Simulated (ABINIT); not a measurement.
ZnSe (Stilleite), treated twice.

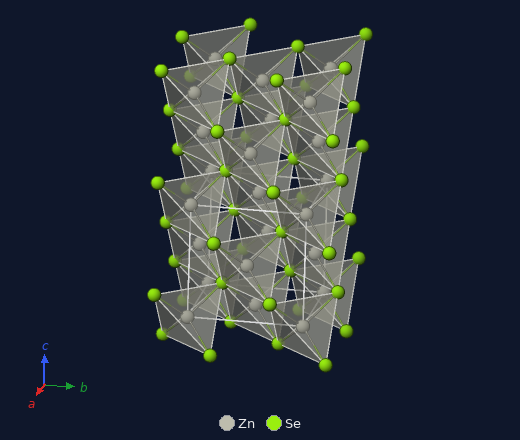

The structure (zinc light grey, selenium green). 1×1×2 conventional cells are drawn. Some periodic images of atoms are drawn too.

```
Zn Se
1.0
     0.00000    2.83380    2.83380
     2.83380    0.00000    2.83380
     2.83380    2.83380    0.00000
Zn Se
1 1
Direct
  0.00000 0.00000 0.00000
  0.25000 0.25000 0.25000
```

The cell and positions come from the Crystallography Open Database and are kept as given unless a step says otherwise.

The first (ABINIT, G0W0 on PBE, norm-conserving files, 4×4×4 mesh, 95 bands, screening to 136.1 eV, Godby-Needs plasmon pole) moved the gap on the mesh from 1.29 eV to 2.01 eV.

What gap does the second give (ABINIT, self-consistent COHSEX on PBE, norm-conserving files, 4×4×4 mesh, 95 bands, screening to 136.1 eV, static, carried to self-consistency)?

2.90 eV, that is +0.89 eV from the first. The static self-energy lacks the factor Z, and iterating it weakens the screening, so it overshoots.

The 4×4×4 mesh is coarse for this cell, which bears on the long-range parts of exchange and screening.

In the updated screening the q = 0 part is built from Kohn-Sham bands under a rigid shift, the other q from the quasiparticle levels.

Wall times in the study that this comes from, which may hold more runs than are used here (ABINIT, PBE, ZnSe, 2 atoms, cutoff 48 Ha):

| run | k-mesh | bands | screening cutoff | frequencies | hardware | runs | wall time |
| --- | --- | --- | --- | --- | --- | --- | --- |
| SCF | 6×6×6 | – | – | – | 8 MPI ranks of Arm Neoverse V1, shared host | 1 | 41 s |
| states at fixed density | 4×4×4 | 103 | – | – | 8 MPI ranks of Arm Neoverse V1, shared host | 1 | 39 s |
| screening | 4×4×4 | 95 | 5 Ha | plasmon pole | 8 MPI ranks of Arm Neoverse V1, shared host | 1 | 55 s |
| G0W0 self-energy | 4×4×4 | 95 | 5 Ha | plasmon pole | 8 MPI ranks of Arm Neoverse V1, overloaded host | 1 | 21 s |
| self-consistent COHSEX self-energy, one cycle | 4×4×4 | 95 | 5 Ha | – | 8 MPI ranks of Arm Neoverse V1, shared host | 5 | 2.9 to 4.8 min each |
| screening, one cycle | 4×4×4 | 95 | 5 Ha | – | 8 MPI ranks of Arm Neoverse V1, shared host | 8 | 7.7 to 75 s each |

Each time is that of one step. Some steps read the files of earlier runs, which need not all be listed here.

[Paths, hosts, dates, memory and timing lines, banners, echoed tables and standing remarks are left out of the program output.]

[Logs are printed without paths, hosts, clocks, repeated set-up lines and the standing remarks that a program may print on its own settings, such as how far it seeks lower states.]

[Runs of the session that timed out or met a known fault of the program may be left out.]

[Hosts, paths, dates, database ids (printed as entryN), source tags and the programs' standing remarks are cut or masked in the printed files.]

[G0W0 gaps are taken among the corrected bands and points alone; a level outside them can change the order at an edge.]

[Where the unnamed code stands beside ABINIT at settings called matched, ABINIT's density can come from a denser mesh and the files from another edition; pairs whose starting gaps differed by over 0.03 eV were left out, so agreement reads better than it is.]
